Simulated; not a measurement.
Geometry relaxation of C$_{2}$H$_{8}$AlFS (part 1 of 2)

- system: C$_{2}$H$_{8}$AlFS
- method: RKS PBE0-D4/def2-TZVP

The geometry is a transition state displaced along its imaginary mode. The reaction was set up to form Al1–S6 and C2–H5 and to break Al1–C2 and H5–S6 (atoms counted from 1 in the order of the input); sticks are drawn by distance alone. Figures and captions count atoms from 1; the log counts them from 0 in places.

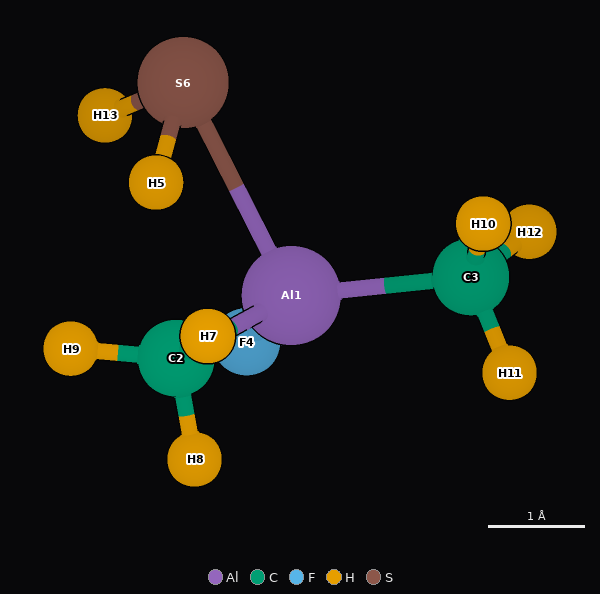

*The input geometry (ball-and-stick view, seen at a tilt; atoms are numbered from 1 in the order of the input). Sticks mark near contacts.*

**Summary**

```tsv
quantity	value
outcome	converged
total energy	−22347.3047 eV
mean-field energy	−22347.0791 eV
dispersion energy	−0.2256 eV
SCF solution under orbital rotations	stable
largest force (length of the vector) at the end	0.004 eV/Å
dipole moment	3.05 D
hardware	8 threads of Arm Neoverse V2, 23 GiB of memory available, shared host
wall time	83 s (CPU time 9.8 min)
peak memory	0.65 GiB
```

**Input file**
```yaml
crystal:
  periodic: [false, false, false]
  atoms:
    - {symbol: Al, position_ang: [-0.535253, -0.244177, 0.060727]}
    - {symbol: C, position_ang: [1.091594, -0.221175, 1.148921]}
    - {symbol: C, position_ang: [-0.373908, -0.879035, -1.773748]}
    - {symbol: F, position_ang: [-1.912079, -0.554625, 0.965817]}
    - {symbol: H, position_ang: [0.296081, 1.486553, 0.660509]}
    - {symbol: S, position_ang: [-0.514851, 2.262666, 0.081809]}
    - {symbol: H, position_ang: [2.011431, -0.104130, 0.569942]}
    - {symbol: H, position_ang: [1.005938, -1.266440, 1.470180]}
    - {symbol: H, position_ang: [1.235475, 0.358849, 2.085890]}
    - {symbol: H, position_ang: [0.449044, -0.384590, -2.299410]}
    - {symbol: H, position_ang: [-0.130377, -1.947261, -1.735974]}
    - {symbol: H, position_ang: [-1.276801, -0.769126, -2.376104]}
    - {symbol: H, position_ang: [-1.346394, 2.262590, 1.141440]}
basis:
  gaussian: {orbitals: def2-TZVP}
hamiltonian: {xc: pbe0, dispersion: d4}
relax: {f_tol: 0.005, max_steps: 200}
```

Launch command:
```bash
dft run in.yaml --threads 8 --pin off --events-out ev --progress --plain --max-ram 19148MiB
```

**Log**
```
Functional definition: PBE0
  name "PBE0"
  cite "Adamo & Barone, J. Chem. Phys. 110, 6158 (1999) doi:10.1063/1.478522"
  cite "Perdew, Burke & Ernzerhof, Phys. Rev. Lett. 77, 3865 (1996) doi:10.1103/PhysRevLett.77.3865"
  parent pbe
  parameter a = 0.25
  parameter kappa = 0.804
  parameter beta = 0.06672455060314922
  exchange = (1 - a)*pbe_x(kappa = kappa, mu = beta*pi^2/3) + a*exact_x
  correlation = pbe_c(beta = beta)
1418 factors; their error is unknown
mean field evaluation 1: about -22333.4932 eV, gradient 7.8e1 eV
mean field evaluation 2: about -22325.5257 eV, gradient 9.6e1 eV
mean field evaluation 4: about -22346.2860 eV, gradient 5.2e0 eV
mean field evaluation 8: about -22346.3298 eV, gradient 6.6e-2 eV
mean field evaluation 16: about -22346.3663 eV, gradient 1.5e-4 eV
mean field -22346.36628670 eV, -821.2138141250 hartree, gradient 1.6e-5 eV, S^2 0.000000; 0 other end points of the search recorded, 0 dependent functions left out
the calculation of the forces begins
reference -22346.36632180 eV, -821.2138154150 hartree; 29, 29 occupied and 186, 186 virtual orbitals, 1418 factors
relax step   1: F+E_penalty+E_count = -22346.60030818 eV  Δ(F+E_penalty+E_count) = +0.000e0 eV  max|allowed force component| = 2.492e0 eV/Å  Δτ_max = 0.0000 Å  (28 SCF iters, accepted)
these checks for a lower state are left out or cut short: starts, cluster_reference, orbital_swaps, neighbouring_geometries, increment
1418 factors; their error is unknown
mean field -22346.76824716 eV, -821.2285858994 hartree, gradient 1.1e-5 eV, S^2 0.000000; 0 other end points of the search recorded, 0 dependent functions left out
[... from here on the field's lines of each further geometry are left out, up to the last ...]
relax step   2: F+E_penalty+E_count = -22346.99912863 eV  Δ(F+E_penalty+E_count) = -3.988e-1 eV  max|allowed force component| = 4.530e-1 eV/Å  Δτ_max = 0.1976 Å  (30 SCF iters, accepted)
relax step   3: F+E_penalty+E_count = -22347.09943484 eV  Δ(F+E_penalty+E_count) = -1.003e-1 eV  max|allowed force component| = 5.599e-1 eV/Å  Δτ_max = 0.1924 Å  (29 SCF iters, accepted)
relax step   4: F+E_penalty+E_count = -22347.18306021 eV  Δ(F+E_penalty+E_count) = -8.363e-2 eV  max|allowed force component| = 5.714e-1 eV/Å  Δτ_max = 0.1969 Å  (29 SCF iters, accepted)
relax step   5: F+E_penalty+E_count = -22347.23085940 eV  Δ(F+E_penalty+E_count) = -4.780e-2 eV  max|allowed force component| = 4.262e-1 eV/Å  Δτ_max = 0.2000 Å  (29 SCF iters, accepted)
relax step   6: F+E_penalty+E_count = -22347.25968452 eV  Δ(F+E_penalty+E_count) = -2.883e-2 eV  max|allowed force component| = 5.085e-1 eV/Å  Δτ_max = 0.1939 Å  (29 SCF iters, accepted)
relax step   7: F+E_penalty+E_count = -22347.25889766 eV  Δ(F+E_penalty+E_count) = +7.869e-4 eV  max|allowed force component| = 3.910e-1 eV/Å  Δτ_max = 0.0864 Å  (29 SCF iters, rejected (line search))
relax step   8: F+E_penalty+E_count = -22347.27533822 eV  Δ(F+E_penalty+E_count) = -1.565e-2 eV  max|allowed force component| = 2.142e-1 eV/Å  Δτ_max = 0.0421 Å  (31 SCF iters, accepted)
relax step   9: F+E_penalty+E_count = -22347.28158280 eV  Δ(F+E_penalty+E_count) = -6.245e-3 eV  max|allowed force component| = 6.476e-2 eV/Å  Δτ_max = 0.0699 Å  (30 SCF iters, accepted)
relax step  10: F+E_penalty+E_count = -22347.28346779 eV  Δ(F+E_penalty+E_count) = -1.885e-3 eV  max|allowed force component| = 3.993e-2 eV/Å  Δτ_max = 0.0663 Å  (30 SCF iters, accepted)
relax step  11: F+E_penalty+E_count = -22347.27778519 eV  Δ(F+E_penalty+E_count) = +5.683e-3 eV  max|allowed force component| = 3.859e-1 eV/Å  Δτ_max = 0.0479 Å  (31 SCF iters, rejected (line search))
relax step  12: F+E_penalty+E_count = -22347.28411606 eV  Δ(F+E_penalty+E_count) = -6.483e-4 eV  max|allowed force component| = 1.770e-2 eV/Å  Δτ_max = 0.0239 Å  (31 SCF iters, accepted)
relax step  13: F+E_penalty+E_count = -22347.28502441 eV  Δ(F+E_penalty+E_count) = -9.083e-4 eV  max|allowed force component| = 3.670e-2 eV/Å  Δτ_max = 0.0646 Å  (29 SCF iters, accepted)
relax step  14: F+E_penalty+E_count = -22347.28489051 eV  Δ(F+E_penalty+E_count) = +1.339e-4 eV  max|allowed force component| = 1.740e-1 eV/Å  Δτ_max = 0.0930 Å  (29 SCF iters, rejected (line search))
relax step  15: F+E_penalty+E_count = -22347.28575672 eV  Δ(F+E_penalty+E_count) = -7.323e-4 eV  max|allowed force component| = 3.406e-2 eV/Å  Δτ_max = 0.0449 Å  (30 SCF iters, accepted)
relax step  16: F+E_penalty+E_count = -22347.28632314 eV  Δ(F+E_penalty+E_count) = -5.664e-4 eV  max|allowed force component| = 1.096e-1 eV/Å  Δτ_max = 0.0731 Å  (30 SCF iters, accepted)
relax step  17: F+E_penalty+E_count = -22347.28613903 eV  Δ(F+E_penalty+E_count) = +1.841e-4 eV  max|allowed force component| = 2.987e-1 eV/Å  Δτ_max = 0.0810 Å  (30 SCF iters, rejected (line search))
relax step  18: F+E_penalty+E_count = -22347.28551284 eV  Δ(F+E_penalty+E_count) = +8.103e-4 eV  max|allowed force component| = 1.682e-1 eV/Å  Δτ_max = 0.0405 Å  (30 SCF iters, rejected (line search))
relax step  19: F+E_penalty+E_count = -22347.28728295 eV  Δ(F+E_penalty+E_count) = -9.598e-4 eV  max|allowed force component| = 3.022e-2 eV/Å  Δτ_max = 0.0196 Å  (30 SCF iters, accepted)
relax step  20: F+E_penalty+E_count = -22347.28815893 eV  Δ(F+E_penalty+E_count) = -8.760e-4 eV  max|allowed force component| = 1.397e-2 eV/Å  Δτ_max = 0.0562 Å  (30 SCF iters, accepted)
relax step  21: F+E_penalty+E_count = -22347.28907874 eV  Δ(F+E_penalty+E_count) = -9.198e-4 eV  max|allowed force component| = 1.467e-1 eV/Å  Δτ_max = 0.0823 Å  (30 SCF iters, accepted)
relax step  22: F+E_penalty+E_count = -22347.28985426 eV  Δ(F+E_penalty+E_count) = -7.755e-4 eV  max|allowed force component| = 1.578e-1 eV/Å  Δτ_max = 0.0460 Å  (30 SCF iters, accepted)
relax step  23: F+E_penalty+E_count = -22347.29106163 eV  Δ(F+E_penalty+E_count) = -1.207e-3 eV  max|allowed force component| = 1.943e-1 eV/Å  Δτ_max = 0.0807 Å  (30 SCF iters, accepted)
relax step  24: F+E_penalty+E_count = -22347.29240444 eV  Δ(F+E_penalty+E_count) = -1.343e-3 eV  max|allowed force component| = 2.007e-1 eV/Å  Δτ_max = 0.0708 Å  (30 SCF iters, accepted)
relax step  25: F+E_penalty+E_count = -22347.29120048 eV  Δ(F+E_penalty+E_count) = +1.204e-3 eV  max|allowed force component| = 3.967e-1 eV/Å  Δτ_max = 0.1371 Å  (28 SCF iters, rejected (line search))
relax step  26: F+E_penalty+E_count = -22347.29401951 eV  Δ(F+E_penalty+E_count) = -1.615e-3 eV  max|allowed force component| = 8.028e-2 eV/Å  Δτ_max = 0.0685 Å  (30 SCF iters, accepted)
relax step  27: F+E_penalty+E_count = -22347.29461059 eV  Δ(F+E_penalty+E_count) = -5.911e-4 eV  max|allowed force component| = 1.026e-1 eV/Å  Δτ_max = 0.0313 Å  (31 SCF iters, accepted)
relax step  28: F+E_penalty+E_count = -22347.29539284 eV  Δ(F+E_penalty+E_count) = -7.823e-4 eV  max|allowed force component| = 2.659e-1 eV/Å  Δτ_max = 0.1403 Å  (29 SCF iters, accepted)
relax step  29: F+E_penalty+E_count = -22347.29798881 eV  Δ(F+E_penalty+E_count) = -2.596e-3 eV  max|allowed force component| = 8.315e-2 eV/Å  Δτ_max = 0.0267 Å  (30 SCF iters, accepted)
relax step  30: F+E_penalty+E_count = -22347.29989361 eV  Δ(F+E_penalty+E_count) = -1.905e-3 eV  max|allowed force component| = 1.850e-2 eV/Å  Δτ_max = 0.0947 Å  (30 SCF iters, accepted)
relax step  31: F+E_penalty+E_count = -22347.29262603 eV  Δ(F+E_penalty+E_count) = +7.268e-3 eV  max|allowed force component| = 5.035e-1 eV/Å  Δτ_max = 0.1959 Å  (28 SCF iters, rejected (line search))
relax step  32: F+E_penalty+E_count = -22347.29999634 eV  Δ(F+E_penalty+E_count) = -1.027e-4 eV  max|allowed force component| = 7.558e-2 eV/Å  Δτ_max = 0.0130 Å  (31 SCF iters, accepted)
relax step  33: F+E_penalty+E_count = -22347.30116067 eV  Δ(F+E_penalty+E_count) = -1.164e-3 eV  max|allowed force component| = 1.169e-1 eV/Å  Δτ_max = 0.0976 Å  (30 SCF iters, accepted)
relax step  34: F+E_penalty+E_count = -22347.30158354 eV  Δ(F+E_penalty+E_count) = -4.229e-4 eV  max|allowed force component| = 1.314e-1 eV/Å  Δτ_max = 0.0471 Å  (30 SCF iters, accepted)
relax step  35: F+E_penalty+E_count = -22347.30242630 eV  Δ(F+E_penalty+E_count) = -8.428e-4 eV  max|allowed force component| = 1.402e-1 eV/Å  Δτ_max = 0.0809 Å  (30 SCF iters, accepted)
relax step  36: F+E_penalty+E_count = -22347.30314792 eV  Δ(F+E_penalty+E_count) = -7.216e-4 eV  max|allowed force component| = 1.099e-1 eV/Å  Δτ_max = 0.0384 Å  (31 SCF iters, accepted)
relax step  37: F+E_penalty+E_count = -22347.30372264 eV  Δ(F+E_penalty+E_count) = -5.747e-4 eV  max|allowed force component| = 5.950e-2 eV/Å  Δτ_max = 0.0186 Å  (31 SCF iters, accepted)
relax step  38: F+E_penalty+E_count = -22347.30412171 eV  Δ(F+E_penalty+E_count) = -3.991e-4 eV  max|allowed force component| = 7.872e-3 eV/Å  Δτ_max = 0.0299 Å  (31 SCF iters, accepted)
relax step  39: F+E_penalty+E_count = -22347.30434735 eV  Δ(F+E_penalty+E_count) = -2.256e-4 eV  max|allowed force component| = 5.140e-2 eV/Å  Δτ_max = 0.0596 Å  (30 SCF iters, accepted)
relax step  40: F+E_penalty+E_count = -22347.30450343 eV  Δ(F+E_penalty+E_count) = -1.561e-4 eV  max|allowed force component| = 2.195e-2 eV/Å  Δτ_max = 0.0171 Å  (31 SCF iters, accepted)
relax step  41: F+E_penalty+E_count = -22347.30461120 eV  Δ(F+E_penalty+E_count) = -1.078e-4 eV  max|allowed force component| = 9.155e-3 eV/Å  Δτ_max = 0.0288 Å  (31 SCF iters, accepted)
relax step  42: F+E_penalty+E_count = -22347.30463372 eV  Δ(F+E_penalty+E_count) = -2.252e-5 eV  max|allowed force component| = 2.101e-2 eV/Å  Δτ_max = 0.0369 Å  (30 SCF iters, accepted)
relax step  43: F+E_penalty+E_count = -22347.30466927 eV  Δ(F+E_penalty+E_count) = -3.555e-5 eV  max|allowed force component| = 9.987e-3 eV/Å  Δτ_max = 0.0103 Å  (32 SCF iters, accepted)
the calculation of the forces begins
reference -22347.07914273 eV, -821.2400111010 hartree; 29, 29 occupied and 186, 186 virtual orbitals, 1418 factors
relax step  44: F+E_penalty+E_count = -22347.30468230 eV  Δ(F+E_penalty+E_count) = -1.303e-5 eV  max|allowed force component| = 3.253e-3 eV/Å  Δτ_max = 0.0073 Å  (32 SCF iters, accepted)
1418 factors; their error is unknown
mean field evaluation 320: about -22347.0407 eV, gradient 2.9e-1 eV
```

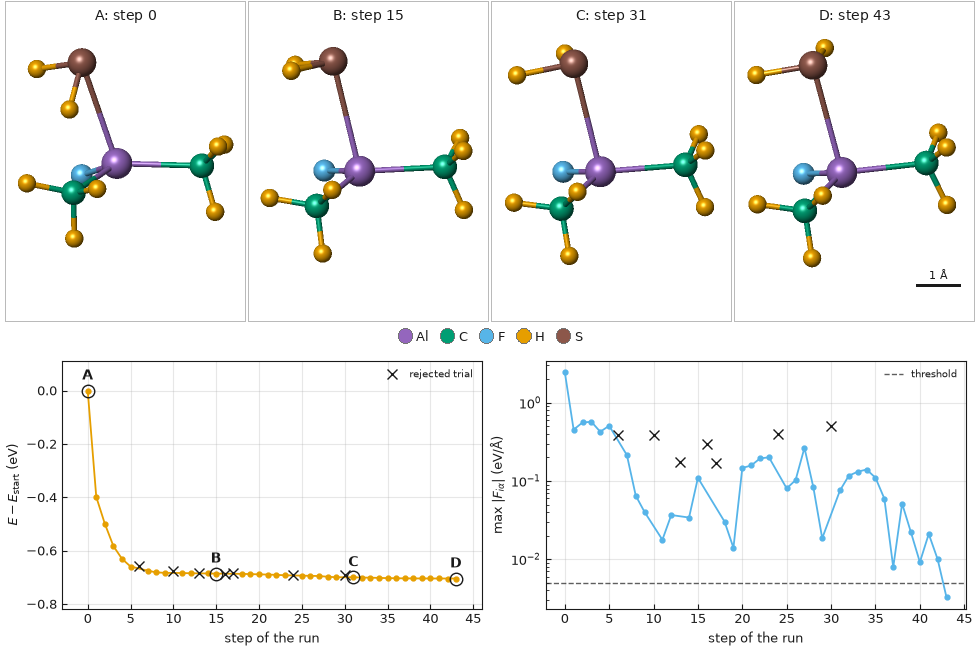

*Frames of the relaxation (ball-and-stick view, seen at a tilt) above the curves, on which the letters mark them (the first geometry is step 0 here and step 1 in the log).*

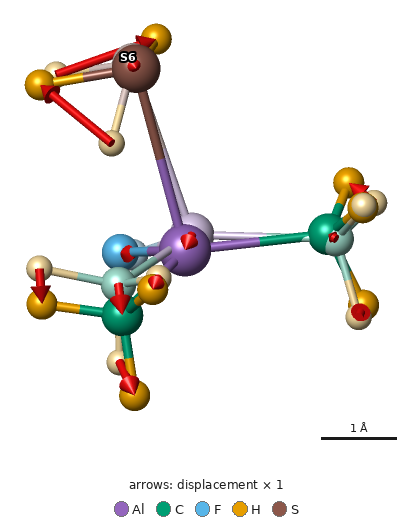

*Start (faint) and end (solid) with the displacements as red arrows, at true length (ball-and-stick view, seen at a tilt). The two geometries are laid on each other by the best rigid fit.*

After 43 geometry steps the energy has fallen by 0.704 eV. The largest force component goes from 2.5 to 0.0033 eV/Å. The line search rejected the trial steps at points 6, 10, 13, 16, 17, 24, 30 (counted from 0) and went back. The largest moves after the best rigid fit, 1.45 Å, are those of H5 and H13. By element the largest moves are H 1.45 Å, C 0.46 Å, Al 0.31 Å, F 0.28 Å, S 0.17 Å. Distances before and after: H5–S6 1.263 → 1.344 Å, Al1–S6 2.507 → 2.586 Å, C2–H9 1.111 → 1.094 Å, Al1–C3 1.948 → 1.956 Å. Among the angles that change: Al1–S6–H5 52.7° → 92.8°, Al1–C2–H8 95.0° → 110.6°, Al1–C2–H9 125.6° → 112.6°. (Atoms are counted from 1 in the order of the input.)

```
mean field -22347.07910694 eV, -821.2400097856 hartree, gradient 2.0e-5 eV, S^2 0.000000; 1 other end points of the search recorded, 0 dependent functions left out
the calculation of the forces begins
reference -22347.07914273 eV, -821.2400111010 hartree; 29, 29 occupied and 186, 186 virtual orbitals, 1418 factors
Total energy: -22347.30471810 eV, -821.2483008428 hartree
Atom 0 at    -0.294157    -0.345612     0.216671 Å, force     0.003253    -0.000399    -0.002163 eV/Å
Atom 1 at     1.367208    -0.599221     1.217066 Å, force    -0.000138    -0.000508     0.001109 eV/Å
Atom 2 at    -0.497870    -0.823244    -1.668890 Å, force    -0.000917    -0.001771     0.001582 eV/Å
Atom 3 at    -1.704133    -0.343463     1.127925 Å, force    -0.002284     0.000521     0.001003 eV/Å
Atom 4 at    -0.528440     2.406612     1.313925 Å, force     0.000241     0.000561    -0.000519 eV/Å
Atom 5 at    -0.277533     2.231368     0.005038 Å, force    -0.000932     0.000135     0.001265 eV/Å
Atom 6 at     2.241349    -0.240847     0.663896 Å, force    -0.001811    -0.000086     0.000416 eV/Å
Atom 7 at     1.537050    -1.662597     1.418544 Å, force    -0.000153     0.001946    -0.000082 eV/Å
Atom 8 at     1.355076    -0.094345     2.187866 Å, force     0.000604    -0.001082    -0.002027 eV/Å
Atom 9 at     0.346718    -0.480247    -2.275036 Å, force     0.000075     0.000419    -0.000089 eV/Å
Atom 10 at    -0.548654    -1.911187    -1.786988 Å, force     0.000616     0.000875    -0.000908 eV/Å
Atom 11 at    -1.413334    -0.417316    -2.109949 Å, force     0.000267    -0.000308     0.000303 eV/Å
Atom 12 at    -1.583381     2.280197    -0.310068 Å, force     0.001180    -0.000304     0.000111 eV/Å
Dipole moment:     0.084862     0.620162    -0.102549 e Å
```

**Trajectory as extended XYZ (Å, eV, eV/Å), 17 of the 44 frames kept, from step=1 to step=44**
```
13
Properties=species:S:1:pos:R:3:forces:R:3 step=1 energy=-22346.60031
Al   -0.5353   -0.2442    0.0607   -0.4354  -0.4164  -0.1388
C     1.0916   -0.2212    1.1489    0.2594  -0.1811   0.6306
C    -0.3739   -0.8790   -1.7737    0.0334  -0.0175   0.0983
F    -1.9121   -0.5546    0.9658    0.1190   0.1014  -0.1498
H     0.2961    1.4866    0.6605    2.4050  -1.2938   1.7579
S    -0.5149    2.2627    0.0818   -2.4923   2.4290  -1.7068
H     2.0114   -0.1041    0.5699    0.0166  -0.1807  -0.0598
H     1.0059   -1.2664    1.4702    0.4520  -0.1852   0.1529
H     1.2355    0.3588    2.0859   -0.3217  -0.2510  -0.4765
H     0.4490   -0.3846   -2.2994   -0.0198  -0.0008   0.0054
H    -0.1304   -1.9473   -1.7360   -0.0093  -0.0054  -0.0725
H    -1.2768   -0.7691   -2.3761   -0.0442   0.0165   0.0115
H    -1.3464    2.2626    1.1414    0.0373  -0.0150  -0.0523
```
